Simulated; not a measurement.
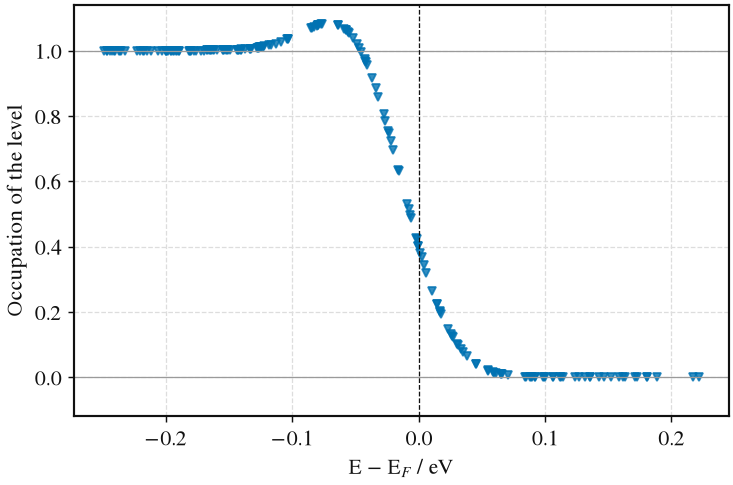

Occupations of the one-electron levels of the k mesh against their energy, from a run on Pd, space group P6_3/mmc, 2 atoms in the cell, with the program.

> Which smearing scheme was used (Fermi-Dirac, Gaussian, Methfessel-Paxton or cold), and about what width?

cold (Marzari-Vanderbilt) smearing with a width of 0.05 eV. The occupations overshoot 1 below the Fermi level (up to 1.08) but never turn negative, and they are not symmetric about it.

The run behind this (2 atoms in its input) took 86 s on one thread of Arm Neoverse V2. The host was shared, so the time is rough. The program was a development build.
